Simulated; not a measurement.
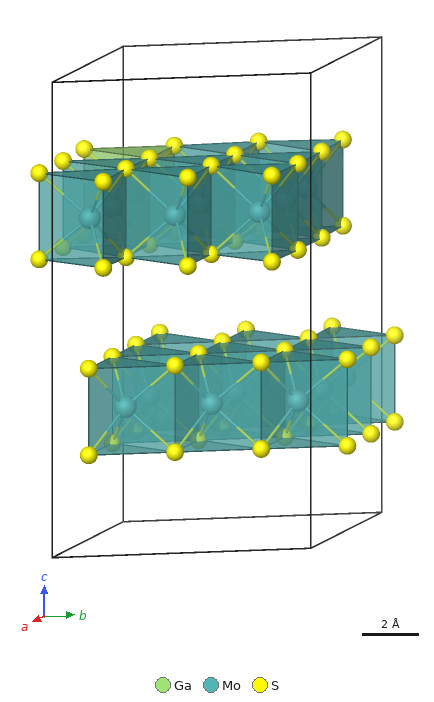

Figure 1. The structure as given in the input (polyhedral view of the cell of the calculation, with the vacuum cut short, seen slightly off an axis; polyhedra are completed across the faces of the cell). An atom can appear more than once, as a periodic image.

## Run report: GaMo17S36 (charge −1), single-point calculation (part 1 of 3)

System: GaMo17S36 (defect cell, 54 atoms in the cell, total charge −1).
Method: DFT PBE, scalar-relativistic, plane waves, PAW, spin-polarised.

The structure derives from a Materials Project entry.

## The input
```yaml
crystal:
  lattice:
    - [9.553624, 0.0, 0.0]
    - [-4.776812, 8.273681, 0.0]
    - [0.0, 0.0, 21.670535]
  atoms:
    - { symbol: Ga, position: [0.2223941496, 0.1109743375, 0.1616226387], spin: 0.2 }
    - { symbol: Mo, position: [0.2204012502, 0.4513088274, 0.1616095462], spin: 0.07 }
    - { symbol: Mo, position: [0.2203636472, 0.7686922521, 0.161593877], spin: 0.07 }
    - { symbol: Mo, position: [0.5647889511, 0.113156838, 0.1615932533], spin: 0.07 }
    - { symbol: Mo, position: [0.5647372019, 0.4514316373, 0.1615968097], spin: 0.07 }
    - { symbol: Mo, position: [0.5557180117, 0.7776664701, 0.1615851578] }
    - { symbol: Mo, position: [0.8820248881, 0.1130172354, 0.1615962122], spin: 0.07 }
    - { symbol: Mo, position: [0.8890723379, 0.4444248086, 0.1616059202] }
    - { symbol: Mo, position: [0.8819791746, 0.7686506431, 0.1615877574], spin: 0.07 }
    - { symbol: Mo, position: [0.1111332696, 0.2221172992, 0.8385684542] }
    - { symbol: Mo, position: [0.1111653458, 0.555471196, 0.8385452376] }
    - { symbol: Mo, position: [0.1111368677, 0.8888048913, 0.8385704729] }
    - { symbol: Mo, position: [0.4444550322, 0.222117122, 0.8385692253] }
    - { symbol: Mo, position: [0.4444591678, 0.5554461871, 0.8385323344] }
    - { symbol: Mo, position: [0.4444624365, 0.8887986821, 0.8385324106] }
    - { symbol: Mo, position: [0.7777814409, 0.2220953931, 0.8385446891] }
    - { symbol: Mo, position: [0.7777800072, 0.5554727536, 0.8385454039] }
    - { symbol: Mo, position: [0.7777972909, 0.8887987633, 0.8385294445] }
    - { symbol: S, position: [0.1063069187, 0.2269909675, 0.2333794794], spin: 0.2 }
    - { symbol: S, position: [0.1090503585, 0.5543708868, 0.2352903708] }
    - { symbol: S, position: [0.1062623029, 0.8787970402, 0.233411305], spin: 0.2 }
    - { symbol: S, position: [0.4545418799, 0.2271099146, 0.2333822024], spin: 0.2 }
    - { symbol: S, position: [0.4438220246, 0.5538823992, 0.2334440204] }
    - { symbol: S, position: [0.443833715, 0.8896791128, 0.233411846] }
    - { symbol: S, position: [0.7790814936, 0.2244427435, 0.2352784497] }
    - { symbol: S, position: [0.7790583112, 0.5543631092, 0.2353222054] }
    - { symbol: S, position: [0.7795192524, 0.8895936654, 0.2334250038] }
    - { symbol: S, position: [0.2222402657, 0.1110136233, 0.910685199] }
    - { symbol: S, position: [0.2222717743, 0.4443568324, 0.9106565512] }
    - { symbol: S, position: [0.2222708602, 0.7776950786, 0.9106575937] }
    - { symbol: S, position: [0.5555606267, 0.110985458, 0.9106592936] }
    - { symbol: S, position: [0.5555602507, 0.4443588896, 0.9106580308] }
    - { symbol: S, position: [0.5555755266, 0.7776812315, 0.9106319097] }
    - { symbol: S, position: [0.8888933956, 0.1109831414, 0.9106561986] }
    - { symbol: S, position: [0.8889068119, 0.4443479978, 0.9106392379] }
    - { symbol: S, position: [0.8888915586, 0.7776994619, 0.9106557892] }
    - { symbol: S, position: [0.106433586, 0.2269488777, 0.0898284942], spin: 0.2 }
    - { symbol: S, position: [0.1090624388, 0.5543428681, 0.0879177224] }
    - { symbol: S, position: [0.1063817616, 0.8789755204, 0.0897874124], spin: 0.2 }
    - { symbol: S, position: [0.4544377302, 0.227080565, 0.089777633], spin: 0.2 }
    - { symbol: S, position: [0.4437664937, 0.553849392, 0.0897757264] }
    - { symbol: S, position: [0.4437855122, 0.8896364246, 0.0897871714] }
    - { symbol: S, position: [0.7790871806, 0.2244519135, 0.0879147207] }
    - { symbol: S, position: [0.7790476467, 0.5543402009, 0.0878734794] }
    - { symbol: S, position: [0.7795357778, 0.8895912161, 0.0897665265] }
    - { symbol: S, position: [0.2222405144, 0.1110111638, 0.7664593586] }
    - { symbol: S, position: [0.2222238011, 0.4443173086, 0.7664401187] }
    - { symbol: S, position: [0.2222220265, 0.7776909552, 0.7664410379] }
    - { symbol: S, position: [0.5555646171, 0.1110314736, 0.7664394798] }
    - { symbol: S, position: [0.5555654131, 0.4443179586, 0.7664403782] }
    - { symbol: S, position: [0.5555688182, 0.7776772655, 0.766424892] }
    - { symbol: S, position: [0.8889366218, 0.1110347041, 0.766438226] }
    - { symbol: S, position: [0.8889105581, 0.4443504918, 0.7664463602] }
    - { symbol: S, position: [0.8889382298, 0.7776921987, 0.7664405221] }
magnetization:
  spin_polarized: true
total_charge: -1
basis:
  ecutwfc: 420
  fft_grid_basis: typed
kpoints:
  mp_grid: { grid: [3, 3, 1] }
hamiltonian:
  xc: pbe
  pseudopotentials: { kind: paw }
scf:
  occupations: { method: gaussian, width: 0.05 }
output:
  forces: true
  stress: false
  eigenvalues: true
  bader: true
  write_density: true
  volumetric_format: npy
  populations: true
```

Hardware: 8 threads of Arm Neoverse V2, 24 GiB of memory available, shared host.

Command:
```bash
dft run input.yaml --threads 8 --pin off --max-ram 16384MiB --backend cpu --events-out ev --progress --plain --runs-dir out
```

## Output
```
Engine: dft, aarch64-unknown-linux-gnu
Pseudopotentials: kind: paw
Pseudopotential: Ga, paw, valence charge 13, recommended cutoff 420 eV (normal), Ga.paw
Pseudopotential: Mo, paw, valence charge 14, recommended cutoff 420 eV (normal), Mo.paw
Pseudopotential: S, paw, valence charge 6, recommended cutoff 420 eV (normal), S.paw
Functional definition: PBE
  parameter kappa = 0.804
  parameter beta = 0.06672455060314922
  exchange = pbe_x(kappa = kappa, mu = beta*pi^2/3)
  correlation = pbe_c(beta = beta)
Crystal: 54 atoms, lattice volume = 1712.918 Å³
Basis set: ecut = 420 eV, 33385 PW (Γ), exchange–correlation on 128×128×300 points (8 copies of the dense FFT grid, shifted against one another)
Bands: 289, of which v1, the nominal top of the filled ones, is band 234 counted from 1 (233 counted from 0)
Symmetry: 1 space group operations
Space group: P1 (ITA 1), of the structure as read, at distance tolerance 1.2e-4 Å
Magnetic group: BNS 1.1 (UNI 1), of the structure as read, at distance tolerance 1.2e-4 Å
k-points: 5 of 9 (time reversal used)
Non-local potential: Ga, projectors of the file, l = 0: 2, l = 1: 2, l = 2: 3, l = 3: 1
Non-local potential: Mo, projectors of the file, l = 0: 3, l = 1: 2, l = 2: 2, l = 3: 1
Non-local potential: S, projectors of the file, l = 0: 2, l = 1: 2, l = 2: 2
PAW form: soft (Blöchl's): semilocal exchange-correlation on the pseudo side does not see the compensation charge
PAW one-centre angular grid: Ga, 590 points (default); XC on 64 Gauss nodes
PAW one-centre angular grid: Mo, 590 points (default); XC on 64 Gauss nodes
PAW one-centre angular grid: S, 110 points (default); XC on 64 Gauss nodes
Starting moments: Σ|m| = 1.82 μB on 13 of 54 sites
Initial wavefunctions: pseudopotential atomic-orbital guess
Functional: x = pbe(κ = 0.804, μ = 0.2195149727645171), c = pbe(β = 0.06672455060314922)
SCF iter   1: F=—  HF=-120571.709015 eV  |F-HF|=—  |Δ(HF+E_count)|=         —  Δρ=3.35e-2 (↑3.35e-2 ↓3.35e-2)  dr2=1.32e2  dr2_m=4.81e-2  M=0.177 μB ∫|m|=0.256 μB  β_m=0.30  ethr=3.10e-3  ⟨swp⟩=8.1  Hψ=13986  notcnv=0  defer=2
Mixer restart at iter 1: flushing history
preconditioner: auto → Resta (q_TF=auto, 2.198 Å⁻¹)  ε∞=4.5  [insulator: Δε(μ)=0.108 eV  Ē_g=8.719 eV  σ=0.050 eV  W_gap=0.56  n_scr=332 (ndim 8)  ℏωp=16.3 eV  f_vac=0.386  D(μ)=8.56/eV (n_scr^D=24)  ε∞_Penn≈4.5  vacuum switching on, ρ_ref=5.5e-3 e/Å³]
spin=Collinear: Resta preconditioning applied to the charge; magnetization (m = ρ↑ − ρ↓) channel mixes plain (no charge-response kernel on spin).
SCF iter   2: F=—  HF=-120551.031826 eV  |F-HF|=—  |Δ(HF+E_count)|=    2.07e1  Δρ=1.46e-2 (↑1.45e-2 ↓1.46e-2)  dr2=1.67e1  dr2_m=2.48e-2  M=0.164 μB ∫|m|=0.242 μB  β_m=0.36  ethr=3.10e-3  ⟨swp⟩=3.0  Hψ=5720  notcnv=0  defer=439
SCF iter   3: F=—  HF=-120548.921458 eV  |F-HF|=—  |Δ(HF+E_count)|=    2.11e0  Δρ=7.64e-3 (↑7.47e-3 ↓7.64e-3)  dr2=3.99e0  dr2_m=8.40e-3  M=0.139 μB ∫|m|=0.189 μB  β_m=0.47  ethr=3.10e-3  ⟨swp⟩=2.0  Hψ=4494  notcnv=0  defer=458
SCF iter   4: F=—  HF=-120548.952294 eV  |F-HF|=—  |Δ(HF+E_count)|=   3.08e-2  Δρ=4.09e-3 (↑4.08e-3 ↓4.09e-3)  dr2=1.60e0  dr2_m=1.74e-3  M=0.112 μB ∫|m|=0.143 μB  β_m=0.51  ethr=8.53e-4  ⟨swp⟩=2.0  Hψ=4060  notcnv=0  defer=458
SCF iter   5: F=—  HF=-120548.894202 eV  |F-HF|=—  |Δ(HF+E_count)|=   5.81e-2  Δρ=2.03e-3 (↑2.03e-3 ↓1.98e-3)  dr2=1.18e0  dr2_m=2.64e-4  M=0.067 μB ∫|m|=0.092 μB  β_m=0.45  ethr=3.42e-4  ⟨swp⟩=2.6  Hψ=4525  notcnv=0  defer=446
SCF iter   6: F=—  HF=-120548.844677 eV  |F-HF|=—  |Δ(HF+E_count)|=   4.95e-2  Δρ=9.19e-4 (↑9.07e-4 ↓9.19e-4)  dr2=2.17e-1  dr2_m=4.68e-5  M=0.079 μB ∫|m|=0.095 μB  β_m=0.44  ethr=2.51e-4  ⟨swp⟩=2.0  Hψ=3490  notcnv=0  defer=446
SCF iter   7: F=—  HF=-120548.833908 eV  |F-HF|=—  |Δ(HF+E_count)|=   1.08e-2  Δρ=4.10e-4 (↑3.93e-4 ↓4.10e-4)  dr2=2.19e-2  dr2_m=8.27e-5  M=0.042 μB ∫|m|=0.058 μB  β_m=0.57  ethr=4.63e-5  ⟨swp⟩=1.8  Hψ=3812  notcnv=0  defer=446
SCF iter   8: F=—  HF=-120548.839458 eV  |F-HF|=—  |Δ(HF+E_count)|=   5.55e-3  Δρ=1.92e-4 (↑1.92e-4 ↓1.68e-4)  dr2=7.22e-3  dr2_m=5.79e-5  M=0.014 μB ∫|m|=0.028 μB  β_m=0.67  ethr=4.68e-6  ⟨swp⟩=2.0  Hψ=4382  notcnv=0  defer=446
SCF iter   9: F=—  HF=-120548.841026 eV  |F-HF|=—  |Δ(HF+E_count)|=   1.57e-3  Δρ=8.35e-5 (↑8.35e-5 ↓8.07e-5)  dr2=1.14e-3  dr2_m=7.22e-6  M=0.010 μB ∫|m|=0.017 μB  β_m=0.68  ethr=1.54e-6  ⟨swp⟩=2.0  Hψ=3495  notcnv=0  defer=446
SCF iter  10: F=—  HF=-120548.841409 eV  |F-HF|=—  |Δ(HF+E_count)|=   3.83e-4  Δρ=1.04e-4 (↑1.02e-4 ↓1.04e-4)  dr2=2.25e-3  dr2_m=2.23e-6  M=0.005 μB ∫|m|=0.009 μB  β_m=0.50  ethr=2.43e-7  ⟨swp⟩=2.0  Hψ=4743  notcnv=0  defer=446
SCF iter  11: F=—  HF=-120548.841227 eV  |F-HF|=—  |Δ(HF+E_count)|=   1.83e-4  Δρ=2.26e-5 (↑2.07e-5 ↓2.26e-5)  dr2=5.29e-5  dr2_m=8.32e-7  M=0.003 μB ∫|m|=0.006 μB  β_m=0.51  ethr=2.43e-7  ⟨swp⟩=2.0  Hψ=4720  notcnv=0  defer=446
SCF iter  12: F=—  HF=-120548.841245 eV  |F-HF|=—  |Δ(HF+E_count)|=   1.79e-5  Δρ=1.25e-5 (↑1.23e-5 ↓1.25e-5)  dr2=1.72e-5  dr2_m=3.68e-7  M=0.002 μB ∫|m|=0.004 μB  β_m=0.58  ethr=1.13e-8  ⟨swp⟩=2.0  Hψ=4008  notcnv=0  defer=446
SCF iter  13: F=—  HF=-120548.841255 eV  |F-HF|=—  |Δ(HF+E_count)|=   1.04e-5  Δρ=6.90e-6 (↑6.59e-6 ↓6.90e-6)  dr2=7.42e-6  dr2_m=1.06e-7  M=0.001 μB ∫|m|=0.002 μB  β_m=0.57  ethr=3.67e-9  ⟨swp⟩=2.0  Hψ=4236  notcnv=0  defer=446
SCF iter  14: F=—  HF=-120548.841257 eV  |F-HF|=—  |Δ(HF+E_count)|=   1.56e-6  Δρ=5.14e-6 (↑5.06e-6 ↓5.14e-6)  dr2=4.12e-6  dr2_m=2.59e-8  M=0.000 μB ∫|m|=0.001 μB  β_m=0.47  ethr=1.59e-9  ⟨swp⟩=2.0  Hψ=4169  notcnv=0  defer=446
SCF iter  15: F=—  HF=-120548.841256 eV  |F-HF|=—  |Δ(HF+E_count)|=   1.83e-7  Δρ=2.17e-6 (↑2.17e-6 ↓2.07e-6)  dr2=4.45e-7  dr2_m=1.43e-8  M=0.000 μB ∫|m|=0.001 μB  β_m=0.49  ethr=8.81e-10  ⟨swp⟩=2.0  Hψ=3657  notcnv=0  defer=446
SCF iter  16: F=—  HF=-120548.841257 eV  |F-HF|=—  |Δ(HF+E_count)|=   1.38e-7  Δρ=1.23e-6 (↑1.23e-6 ↓1.23e-6)  dr2=1.20e-7  dr2_m=6.32e-9  M=0.000 μB ∫|m|=0.001 μB  β_m=0.55  ethr=9.50e-11  ⟨swp⟩=2.0  Hψ=4243  notcnv=0  defer=446
SCF iter  17: F=—  HF=-120548.841257 eV  |F-HF|=—  |Δ(HF+E_count)|=   7.80e-8  Δρ=1.13e-6 (↑9.83e-7 ↓1.13e-6)  dr2=3.61e-7  dr2_m=2.88e-9  M=0.000 μB ∫|m|=0.001 μB  β_m=0.45  ethr=2.57e-11  ⟨swp⟩=2.0  Hψ=4346  notcnv=0  defer=446  recentre
SCF iter  18: F=—  HF=-120548.841257 eV  |F-HF|=—  |Δ(HF+E_count)|=   1.25e-8  Δρ=5.33e-7 (↑5.33e-7 ↓3.82e-7)  dr2=8.36e-8  dr2_m=6.61e-10  M=0.000 μB ∫|m|=0.001 μB  β_m=0.44  ethr=2.14e-11  ⟨swp⟩=11.6  Hψ=14681  notcnv=0
SCF iter  19: F=-120548.841257 eV  HF=-120548.841257 eV  |F-HF|=4.77e-9  |Δ(HF+E_count)|=    0.00e0  Δρ=2.71e-7 (↑2.71e-7 ↓2.57e-7)  dr2=7.07e-9  dr2_m=3.24e-10  M=0.000 μB ∫|m|=0.001 μB  ethr=1.79e-11  ⟨swp⟩=2.9  Hψ=5311  notcnv=0
SCF 1 converged in 19 iterations: F = -120548.841257 eV  dr2 = 7.07e-9
  greatest PAW one-centre occupation: 0.998 electrons in one spin orbital (limit 2), on the Mo atom at site 3 (counted from 0), in its partial waves of l = 0
```

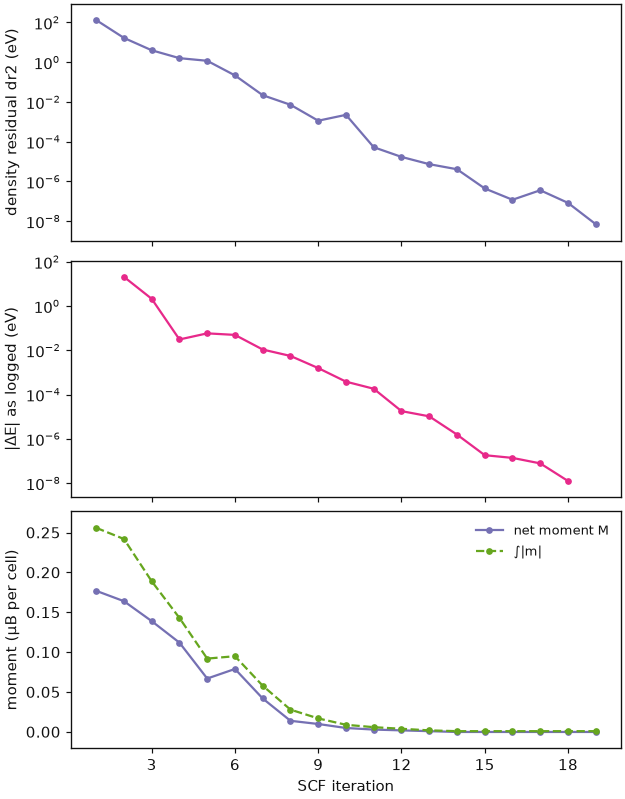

Figure 2. Convergence of the self-consistent field: density residual dr2, size of the energy change and magnetic moment against the SCF iteration. The residual comes down, with one marked jump up, by a factor of about 3, at step 17. The net moment goes from 0.2 to 0.0 μB per cell, and ∫|m| falls to zero.

Time and hardware: the run behind this (54 atoms in its input) took 5.7 min (wall time) on 8 threads of Arm Neoverse V2. The machine was shared with other jobs. The program was a development build.
